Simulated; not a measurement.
# Phonons of SrRu₂As₂

SrRu₂As₂, tetragonal, space group I4/mmm (No. 139), a = 4.167 Å and c = 10.950 Å. Frequencies computed with PBEsol by density-functional perturbation theory on 4 × 4 × 4 wavevectors (a plane-wave cutoff of 420 eV and 12 × 12 × 12 k-points), at the computed lattice constants. The density of states is smoothed a little. Dots mark the points of the path between which the lines are smooth curves.

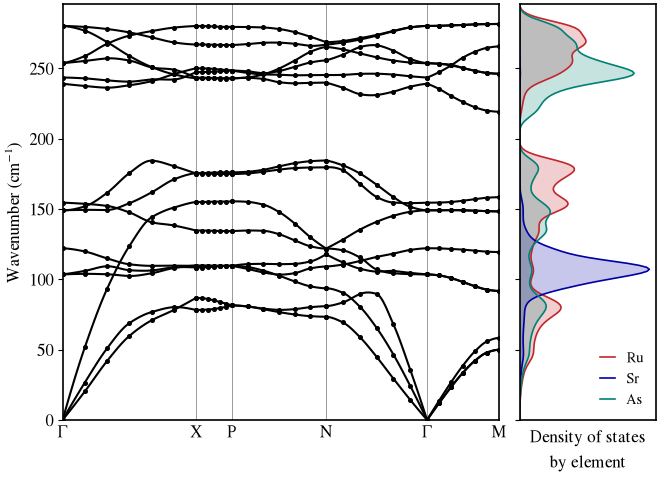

**How many atoms does the primitive cell hold, judging by the number of branches?** Five: there are 15 branches, three for each atom.

**What is the widest gap in the spectrum on these lines?** It runs from 184 to 219 cm⁻¹, with nine branches below it.

**What is the highest frequency on the path, in cm⁻¹ and in meV?** 282 cm⁻¹, which is 34.9 meV.

**Which of the acoustic branches coincide along a line from Γ?** Along Γ–M, for example, the two lowest branches coincide: they are the transverse acoustic pair, which reaches 49.9 cm⁻¹ at M.

The run (DFPT phonons and electron-phonon coupling, PBEsol, SrAs2Ru2, 5 atoms, k-mesh 12×12×12, cutoff 420 eV, q-mesh 4×4×4, dense mesh 20×20×20) took 5.5 min on 1 × NVIDIA GB200 (shared by up to 2 runs) with 16 threads of Arm Neoverse V2, shared host.
